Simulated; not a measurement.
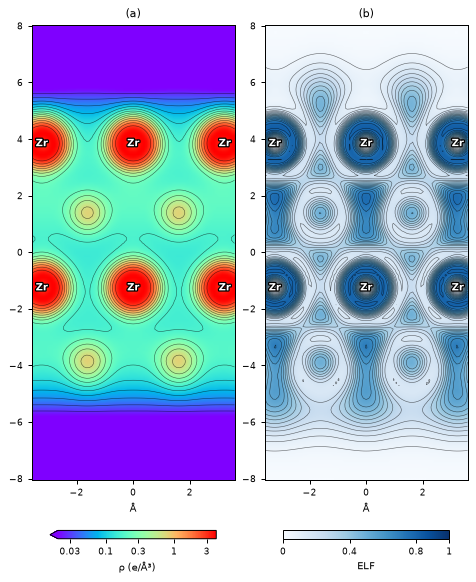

The picture shows: Zr (slab). (a) valence charge density (pseudo); (b) ELF on the (010) plane of the calculation cell, a cut from vacuum to vacuum.

Not relaxed (largest force 0.5 eV/Å).

All numbers below come from DFT PBE, scalar-relativistic, plane waves, PAW.

In a PAW calculation such maps are meaningful between the atoms, not at the nuclei.

```
CELL_PARAMETERS angstrom
3.23279 0.00000 0.00000
-1.61639 2.79968 0.00000
0.00000 0.00000 24.68207
ATOMIC_POSITIONS crystal
Zr 0.66667 0.33333 0.16206
Zr 0.33333 0.66667 0.26678
Zr 0.66667 0.33333 0.37439
Zr 0.33333 0.66667 0.47330
```

What do the fields say about this system?

Answer. The plane passes through Zr nuclei.
Atoms just off the plane (Zr, 0.9 Å away) can leave unmarked features too.
Zr–Zr (3.23 Å): ρ at the midpoint is about 0.17 e/Å³; the ELF is about 0.25 at the midpoint; no shared electron pair shows on this line.
The density dies away to nearly zero in the vacuum.
The features right at Zr lie inside the PAW spheres, where the map follows smoothed inner orbitals and isn't to be read closely.

Does the calculation give a band gap?

Answer. It is gapless in this calculation (a metal or semimetal).

The PBE single point behind this (4 atoms in its input) took 7.4 s on one thread of Arm Neoverse V2, with a peak memory of 0.4 GiB. The command was `dft run input.yaml --threads 1 --pin off --max-ram 3072MiB --backend cpu --events-out ev --progress --plain --runs-dir out`. The host was shared, and the program was a development build.
